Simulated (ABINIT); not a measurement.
# How the atoms of KMgF₃ vibrate

KMgF₃ in the cubic space group Pm3̄m. Drawn are three of the zone-centre modes. The arrows give direction and relative size of each atom's displacement. Modes computed with LDA in ABINIT (a plane-wave cutoff of 1034 eV and 6 × 6 × 6 k-points), at the computed lattice constants.

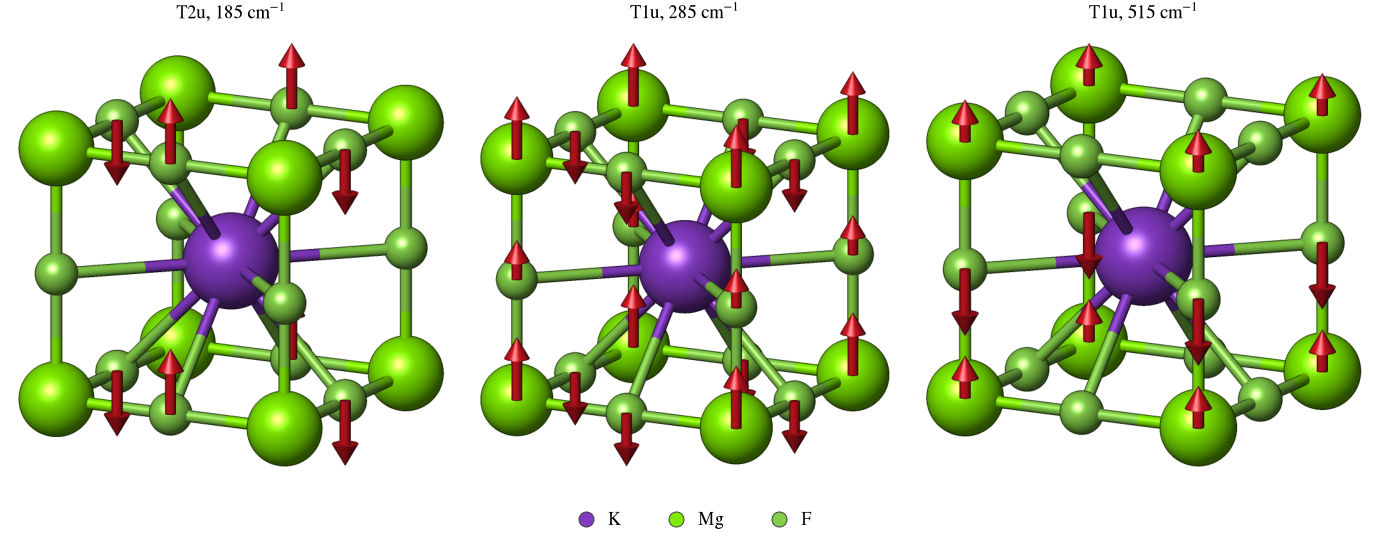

- The T2u mode at 185 cm⁻¹ is threefold, so the motion can also point elsewhere; in it the K atom and the Mg atom stay at rest and the F atoms move. It absorbs no infrared light.
- The T1u mode at 285 cm⁻¹ is threefold, so the motion can also point elsewhere; in it F has 58 % of the kinetic energy.
- The T1u mode at 515 cm⁻¹ is threefold, so the motion can also point elsewhere; in it only Mg and F atoms move.
- The electric field that a polar vibration sets up near the zone centre splits off a longitudinal mode at a higher frequency, which isn't drawn here.

Measured cost of this study's runs, whether or not they are used above (ABINIT, LDA, KMgF3, 5 atoms, k-mesh 6×6×6, cutoff 38 Ha), on shared hosts:

| run | hardware | wall time |
| --- | --- | --- |
| single point | 4 MPI ranks of Arm Neoverse V1 | 18 s |
| zone-centre linear response | 4 MPI ranks of Arm Neoverse V1 | 7.6 min |
| zone-centre analysis | 1 thread of Arm Neoverse V1 | 0.51 s |

Each time is that of one step. Some steps read the files of earlier runs, which need not all be listed here.
